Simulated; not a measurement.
# Majority and minority states of 1T-MnI₂ monolayer

1T-MnI₂ monolayer; a = 4.160 Å in the plane. Computed with PBEsol (a plane-wave cutoff of 420 eV and 6 × 6 × 1 k-points). Moments: Mn 4.4 μB, on a single atom of the cell; whether another order lies lower isn't shown here. The curves are smoothed (Gaussian, σ = 0.24 eV).

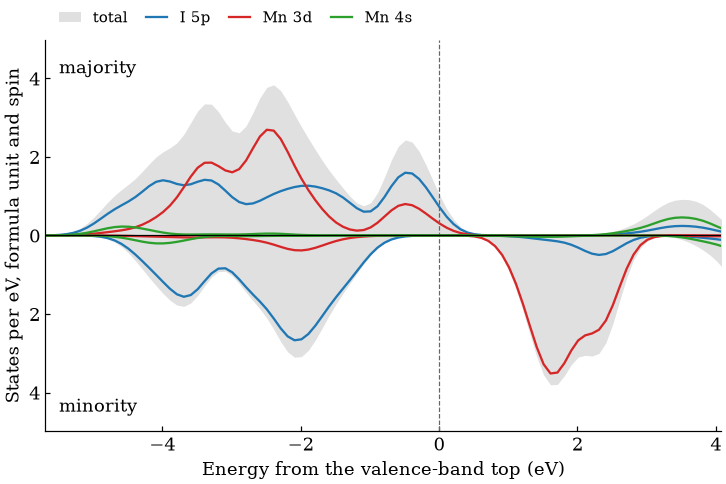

The net spin moment, the surplus of filled majority states, is 5.00 μB per formula unit. The gap is 1.1 eV wide, both spins counted. Averaged over filled and empty states, the Mn 3d states of the two spins are centred at −2.5 and 1.4 eV, an exchange splitting of 3.9 eV.

PBEsol as a rule gives too small a gap. The run has no spin–orbit coupling, which matters for I.

Measured cost: 7.1 s on 4 threads of Intel Xeon 6975P-C (Granite Rapids), shared host (SCF, states at listed k-points, fields at the nuclei and DOS, PBEsol, spin-polarised, MnI2, 3 atoms, k-mesh 6×6×1, cutoff 420 eV).
